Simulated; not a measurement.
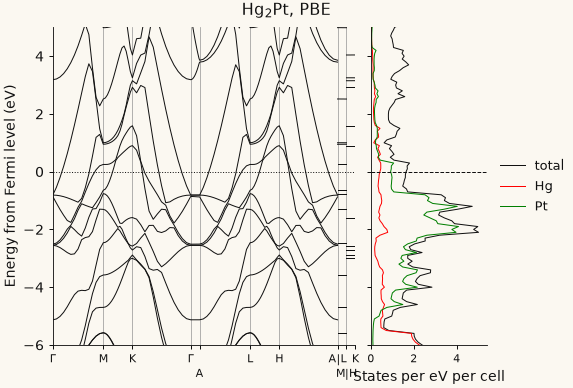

Write a caption that states what the plot shows.

Band structure and density of states of Hg₂Pt, space group P-6m2, 3 atoms in the cell. Computed with an electronic-structure code: DFT PBE, scalar-relativistic, plane waves, PAW, no spin polarisation, 18×18×4 k mesh, Gaussian smearing of 0.1 eV. Energies are counted from the Fermi level. The partial curves are projected on Löwdin-orthogonalised atomic shells; they sum to less than the total at higher energies, where shells without a projector contribute.

A metal: 4 bands cross the Fermi level along this path. Bands cross the Fermi level on Γ–M, M–K, K–Γ, A–L, L–H and H–A, and not on Γ–A, L–M and H–K. At H the nearest levels lie 1.59 eV below and 0.90 eV above the Fermi level. The density of states at the Fermi level is about 1.7 per eV and cell (mean within 0.25 eV), or 0.55 per atom.

The structure is an invented one, so it need not be a known or stable phase. Spin-orbit coupling is left out, which matters for Hg and Pt.

Run time: the PBE single point behind this (3 atoms in its input) took 2.2 min of wall time on one thread of Arm Neoverse V1, with a peak memory of 0.65 GiB. The host was shared, and the program was a development build.
